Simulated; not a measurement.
# KGa₃: crystal structure

KGa₃ in the tetragonal space group I4̄m2, a = 6.218 Å and c = 14.660 Å. The picture shows the structure after relaxing cell and atoms with PBEsol.

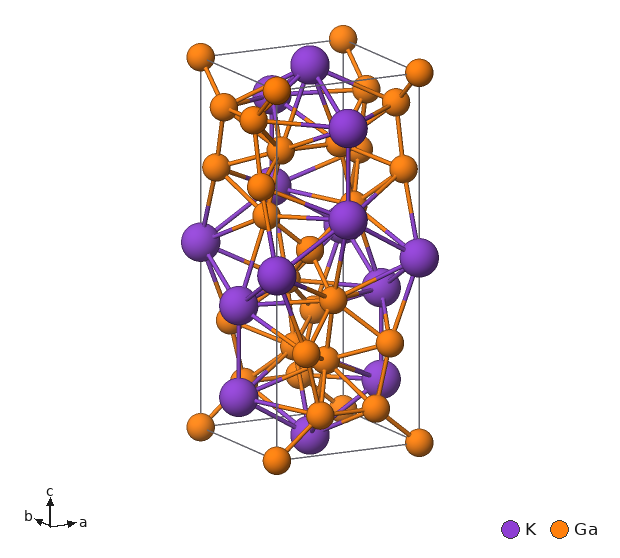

Thin lines mark the conventional cell.

Of the 6 K atoms in the cell, 4 have three K neighbours, 3.62–3.63 Å away, in a flat triangle. The other 2 have four K neighbours, 3.62 Å away, at the corners of a distorted tetrahedron. Of the 18 Ga atoms in the cell, 8 have six Ga and three K neighbours, six at 2.56–2.75 Å and three at 3.49–3.64 Å. 8 have five Ga and five K neighbours, five at 2.43–2.75 Å and five at 3.63–3.69 Å. The other 2 have four Ga neighbours, 2.47 Å away, at the corners of a distorted tetrahedron.

The conventional cell holds 6 formula units in 566.9 Å³, which makes a density of 4.36 g/cm³. The structure is taken as given: this run doesn't tell whether it is the form that the compound takes at room conditions.

Run time: 94 s on 4 threads of Intel Xeon 6975P-C (Granite Rapids), shared host (cell relaxation, PBEsol, KGa3, 12 atoms, k-mesh 9×9×9, cutoff 420 eV).
